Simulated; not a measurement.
## Amorphous Si0.5Ge0.5 (532 atoms): a reference run and its variants

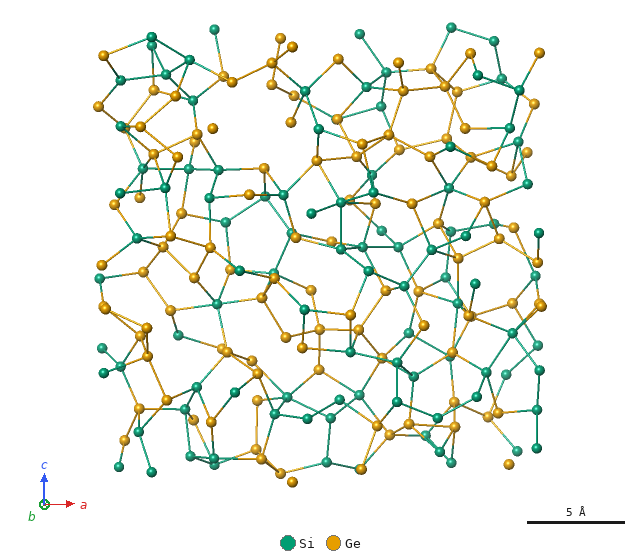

The cell (silicon teal, germanium orange). Drawn is a slice 9 Å thick, seen along the normal of the ac plane. Bonds to atoms that aren't drawn are left out.

Density of this cell: 3.87 g/cm³. The cell holds 532 atoms: 266 Si and 266 Ge. Its edges and angles: a = 22.574 Å, b = 22.574 Å, c = 22.574 Å, α = 90.0°, β = 90.0°, γ = 90.0°. 532 atoms (266 Si, 266 Ge) placed at random at 3.87 g/cm³, melted at 3500 K for 10 ps at fixed volume with the Tersoff potential (Tersoff, Phys. Rev. B 39, 5566 (1989)). Quenched from 3500 K to 300 K at 100 K/ps and fixed volume, held 5 ps.

Geometry: as built.

Reference run: Kohn-Sham DFT, PBE, PAW (set soft_1), plane waves, cutoff 420 eV, Γ point, gaussian smearing of 0.05 eV.

```
r.m.s. force component                           : 0.4359 eV/Å
pressure                                         : 1.254 GPa
spacing of highest filled and lowest empty level : 0.0155 eV
SCF cycles                                       : 19
time                                             : 28 s on 1 × NVIDIA GB200 with 32 threads of Arm Neoverse V2, shared host
```

Variants, in no order:
A. support functions low
B. functional r2SCAN (500 eV)
C. functional revPBE
D. support functions high
E. cutoff 200 eV

**Question.** Rank the variants by how far their forces lie from the reference's, least first.

D, A, C, E, B.

| variant | Δ force, r.m.s. (meV/Å) | share of r.m.s. force (%) |
| --- | --- | --- |
| D. support functions high | 0.158 | 0.0363 |
| A. support functions low | 0.408 | 0.0937 |
| C. functional revPBE | 12.6 | 2.89 |
| E. cutoff 200 eV | 51.7 | 11.9 |
| B. functional r2SCAN (500 eV) | 91.1 | 20.9 |

[Logs are printed without paths, hosts, clocks, repeated set-up lines and the standing remarks that a program may print on its own settings, such as how far it seeks lower states.]

[Hosts, paths, dates, database ids (printed as entryN), source tags and the programs' standing remarks are cut or masked in the printed files.]
